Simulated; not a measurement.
**Geometry relaxation of CH₇FSi₂ (part 1 of 2)**

CH₇FSi₂, computed with RKS PBE0-D4/def2-SVP.

The input holds or restrains some coordinates. Forces given for the steps count only the free coordinates. Figures and captions count atoms from 1; the log counts them from 0 in places.

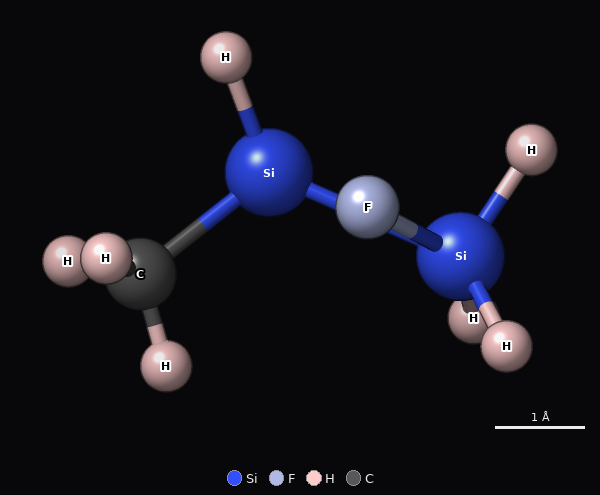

**Figure 1.** The input geometry (ball-and-stick view, seen on its broad side). Bond lengths as drawn: C–H 1.09 Å, C–Si 1.91 Å, F–Si 1.88 Å, H–Si 1.45 to 1.49 Å and Si–Si 2.40 Å.

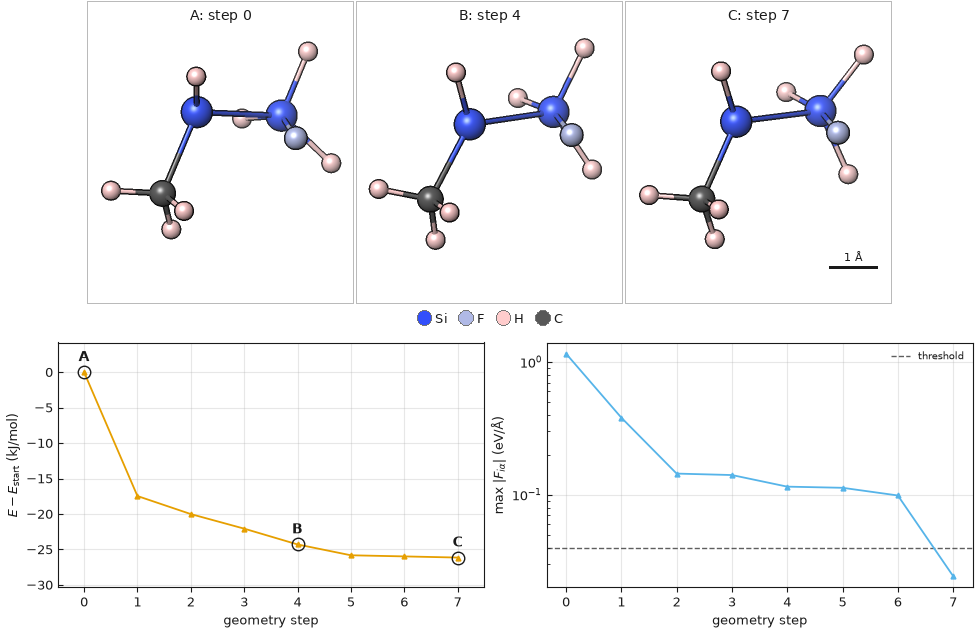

**Figure 2.** Frames of the restrained relaxation (ball-and-stick view, seen at a tilt) above the curves, on which the letters mark them (the first geometry is step 0 here and step 1 in the log).

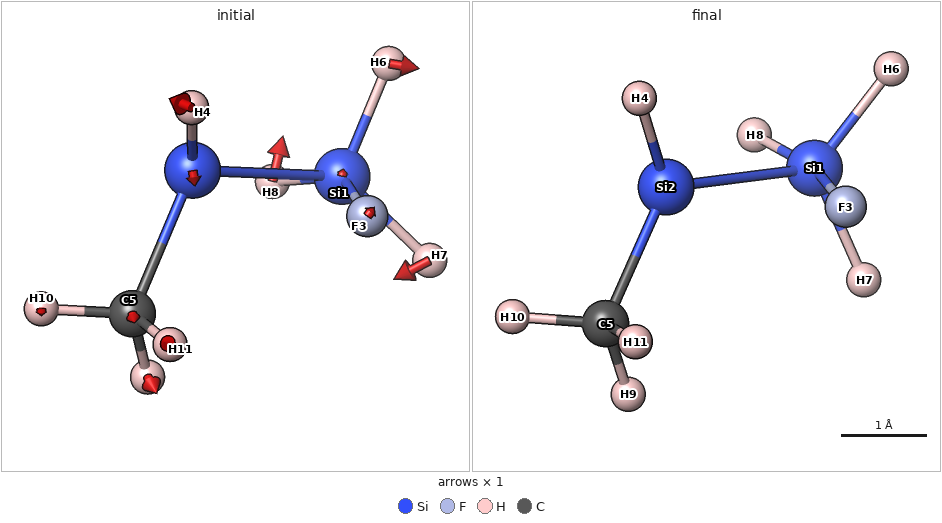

**Figure 3.** Before (left) and after (right) the restrained relaxation, at one scale (ball-and-stick view, seen at a tilt). The red arrows give the displacements, at true length. After 7 geometry steps the energy has fallen by 26.1 kJ/mol. The largest force component goes from 1.2 to 0.024 eV/Å. The largest move after the best rigid fit is that of H8, 0.57 Å. Largest moves by element: H 0.57 Å, Si 0.20 Å, C 0.15 Å, F 0.14 Å. Among the contacts that change: Si2–C5 1.906 → 1.865 Å, Si1–H6 1.454 → 1.495 Å, Si1–H8 1.490 → 1.520 Å, Si1–H7 1.469 → 1.496 Å. Among the angles that change: Si2–Si1–H7 133.3° → 112.5°, Si2–Si1–H6 100.0° → 115.7°, F3–Si1–H8 150.8° → 163.2°. (Atoms are counted from 1 in the order of the input.)

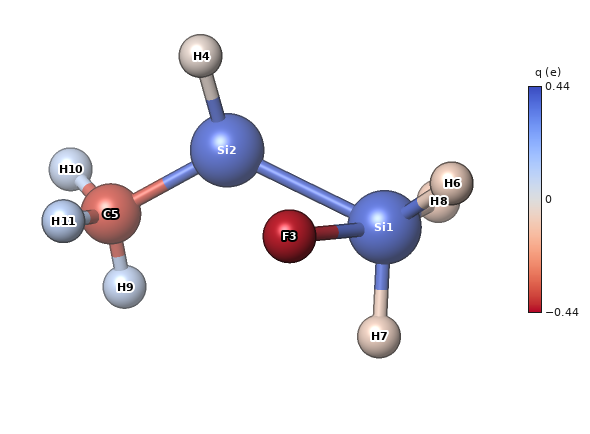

**Figure 4.** Mulliken charges, as the colour of each atom (ball-and-stick view, seen at a tilt; atoms are numbered from 1 in the order of the input). By element: Si +0.38 to +0.39, F −0.42, H −0.12 to +0.11 and C −0.36 e.

The input that produced these results follows, with the program's output.

Input
```yaml
crystal:
  periodic: [false, false, false]
  atoms:
    - {symbol: Si, position_ang: [-1.562400, -0.395100, 0.842900]}
    - {symbol: Si, position_ang: [0.591000, 0.607800, 0.511700]}
    - {symbol: F, position_ang: [-1.234000, 0.772300, -0.596100]}
    - {symbol: H, position_ang: [0.900100, 2.046400, 0.398100]}
    - {symbol: C, position_ang: [1.631600, -0.147400, -0.895100]}
    - {symbol: H, position_ang: [-2.200400, 0.636200, 1.645300]}
    - {symbol: H, position_ang: [-2.511900, -1.062800, -0.058100]}
    - {symbol: H, position_ang: [-1.159200, -1.539100, 1.708100]}
    - {symbol: H, position_ang: [1.320200, -1.166400, -1.114500]}
    - {symbol: H, position_ang: [2.685500, -0.179700, -0.628500]}
    - {symbol: H, position_ang: [1.539400, 0.427800, -1.813800]}
basis:
  gaussian: {orbitals: def2-SVP}
hamiltonian: {xc: pbe0, dispersion: d4}
relax: {f_tol: 0.04, max_steps: 150, escape_saddle: false, constraints: [{distance: [0, 2]}, {distance: [0, 1]}, {distance: [1, 2]}]}
```

Launch command:
```bash
dft run in.yaml --threads 4 --pin off --events-out ev --progress --plain --max-ram 9574MiB
```

The program's output
```
Functional definition: PBE0
  name "PBE0"
  cite "Adamo & Barone, J. Chem. Phys. 110, 6158 (1999) doi:10.1063/1.478522"
  cite "Perdew, Burke & Ernzerhof, Phys. Rev. Lett. 77, 3865 (1996) doi:10.1103/PhysRevLett.77.3865"
  parent pbe
  parameter a = 0.25
  parameter kappa = 0.804
  parameter beta = 0.06672455060314922
  exchange = (1 - a)*pbe_x(kappa = kappa, mu = beta*pi^2/3) + a*exact_x
  correlation = pbe_c(beta = beta)
1023 factors; integrals over basis functions are off by at most 4.8e-4 eV
mean field evaluation 1: about -19598.2490 eV, gradient 4.8e1 eV
mean field evaluation 2: about -19591.5321 eV, gradient 7.5e1 eV
mean field evaluation 4: about -19603.5828 eV, gradient 3.2e0 eV
mean field evaluation 8: about -19603.6146 eV, gradient 2.9e-2 eV
mean field -19603.61459354 eV, -720.4195485052 hartree, gradient 1.9e-5 eV, S^2 0.000000; 0 other end points of the search recorded, 0 dependent functions left out
the calculation of the forces begins
reference -19603.61462219 eV, -720.4195495581 hartree; 25, 25 occupied and 74, 74 virtual orbitals, 1023 factors
relax step   1: F+E_penalty+E_count = -19603.80592855 eV  Δ(F+E_penalty+E_count) = +0.000e0 eV  max|allowed force component| = 1.155e0 eV/Å  Δτ_max = 0.0000 Å  (25 SCF iters, accepted)
  distance Si 0 - F 2 held at 1.881858 Å   reaction = +1.5396e-1 eV/Å
  distance Si 0 - Si 1 held at 2.398465 Å   reaction = -4.4862e-1 eV/Å
  distance Si 1 - F 2 held at 2.141239 Å   reaction = +1.9568e0 eV/Å
these checks for a lower state are left out or cut short: starts, cluster_reference, orbital_swaps, neighbouring_geometries, increment
1023 factors; integrals over basis functions are off by at most 5.2e-4 eV
mean field evaluation 16: about -19603.6499 eV, gradient 6.6e0 eV
mean field -19603.79811154 eV, -720.4262926673 hartree, gradient 2.6e-5 eV, S^2 0.000000; 0 other end points of the search recorded, 0 dependent functions left out
the calculation of the forces begins
reference -19603.79814100 eV, -720.4262937501 hartree; 25, 25 occupied and 74, 74 virtual orbitals, 1023 factors
relax step   2: F+E_penalty+E_count = -19603.98698916 eV  Δ(F+E_penalty+E_count) = -1.811e-1 eV  max|allowed force component| = 3.804e-1 eV/Å  Δτ_max = 0.1600 Å  (29 SCF iters, accepted)
  distance Si 0 - F 2 held at 1.881858 Å   reaction = -3.7801e-1 eV/Å
  distance Si 0 - Si 1 held at 2.398465 Å   reaction = -4.0830e-1 eV/Å
  distance Si 1 - F 2 held at 2.141239 Å   reaction = +1.7518e0 eV/Å
these checks for a lower state are left out or cut short: starts, cluster_reference, orbital_swaps, neighbouring_geometries, increment
1023 factors; integrals over basis functions are off by at most 4.8e-4 eV
mean field -19603.82511068 eV, -720.4272848676 hartree, gradient 8.5e-5 eV, S^2 0.000000; 0 other end points of the search recorded, 0 dependent functions left out
the calculation of the forces begins
reference -19603.82514017 eV, -720.4272859514 hartree; 25, 25 occupied and 74, 74 virtual orbitals, 1023 factors
relax step   3: F+E_penalty+E_count = -19604.01336538 eV  Δ(F+E_penalty+E_count) = -2.638e-2 eV  max|allowed force component| = 1.442e-1 eV/Å  Δτ_max = 0.0568 Å  (26 SCF iters, accepted)
  distance Si 0 - F 2 held at 1.881858 Å   reaction = -5.4373e-1 eV/Å
  distance Si 0 - Si 1 held at 2.398465 Å   reaction = -2.6523e-1 eV/Å
  distance Si 1 - F 2 held at 2.141239 Å   reaction = +1.7476e0 eV/Å
these checks for a lower state are left out or cut short: starts, cluster_reference, orbital_swaps, neighbouring_geometries, increment
1023 factors; integrals over basis functions are off by at most 4.6e-4 eV
mean field evaluation 32: about -19603.8475 eV, gradient 9.1e-5 eV
mean field -19603.84752423 eV, -720.4281085503 hartree, gradient 1.2e-5 eV, S^2 0.000000; 0 other end points of the search recorded, 0 dependent functions left out
the calculation of the forces begins
reference -19603.84755377 eV, -720.4281096360 hartree; 25, 25 occupied and 74, 74 virtual orbitals, 1023 factors
relax step   4: F+E_penalty+E_count = -19604.03466569 eV  Δ(F+E_penalty+E_count) = -2.130e-2 eV  max|allowed force component| = 1.406e-1 eV/Å  Δτ_max = 0.1189 Å  (28 SCF iters, accepted)
  distance Si 0 - F 2 held at 1.881858 Å   reaction = -7.8736e-1 eV/Å
  distance Si 0 - Si 1 held at 2.398465 Å   reaction = -4.8430e-2 eV/Å
  distance Si 1 - F 2 held at 2.141239 Å   reaction = +1.8540e0 eV/Å
these checks for a lower state are left out or cut short: starts, cluster_reference, orbital_swaps, neighbouring_geometries, increment
1023 factors; integrals over basis functions are off by at most 4.4e-4 eV
mean field -19603.87171296 eV, -720.4289974699 hartree, gradient 2.4e-5 eV, S^2 0.000000; 0 other end points of the search recorded, 0 dependent functions left out
the calculation of the forces begins
reference -19603.87174255 eV, -720.4289985573 hartree; 25, 25 occupied and 74, 74 virtual orbitals, 1023 factors
relax step   5: F+E_penalty+E_count = -19604.05774628 eV  Δ(F+E_penalty+E_count) = -2.308e-2 eV  max|allowed force component| = 1.150e-1 eV/Å  Δτ_max = 0.2000 Å  (28 SCF iters, accepted)
  distance Si 0 - F 2 held at 1.881858 Å   reaction = -9.4246e-1 eV/Å
  distance Si 0 - Si 1 held at 2.398465 Å   reaction = +2.5102e-1 eV/Å
  distance Si 1 - F 2 held at 2.141239 Å   reaction = +1.7856e0 eV/Å
these checks for a lower state are left out or cut short: starts, cluster_reference, orbital_swaps, neighbouring_geometries, increment
1023 factors; integrals over basis functions are off by at most 4.4e-4 eV
mean field -19603.88683751 eV, -720.4295532866 hartree, gradient 1.4e-5 eV, S^2 0.000000; 0 other end points of the search recorded, 0 dependent functions left out
the calculation of the forces begins
reference -19603.88686691 eV, -720.4295543673 hartree; 25, 25 occupied and 74, 74 virtual orbitals, 1023 factors
relax step   6: F+E_penalty+E_count = -19604.07360625 eV  Δ(F+E_penalty+E_count) = -1.586e-2 eV  max|allowed force component| = 1.127e-1 eV/Å  Δτ_max = 0.2000 Å  (27 SCF iters, accepted)
  distance Si 0 - F 2 held at 1.881858 Å   reaction = -8.8746e-1 eV/Å
  distance Si 0 - Si 1 held at 2.398465 Å   reaction = +9.0464e-2 eV/Å
  distance Si 1 - F 2 held at 2.141239 Å   reaction = +1.9205e0 eV/Å
these checks for a lower state are left out or cut short: starts, cluster_reference, orbital_swaps, neighbouring_geometries, increment
1023 factors; integrals over basis functions are off by at most 4.1e-4 eV
mean field -19603.88771274 eV, -720.4295854509 hartree, gradient 8.0e-5 eV, S^2 0.000000; 0 other end points of the search recorded, 0 dependent functions left out
the calculation of the forces begins
reference -19603.88774216 eV, -720.4295865321 hartree; 25, 25 occupied and 74, 74 virtual orbitals, 1023 factors
```

Run time: the PBE0-D4/def2-SVP run behind this (11 atoms in its input) needed 13 s (wall time) on 4 threads of Arm Neoverse V1. The host was shared, so the time is rough. The program was a development build.
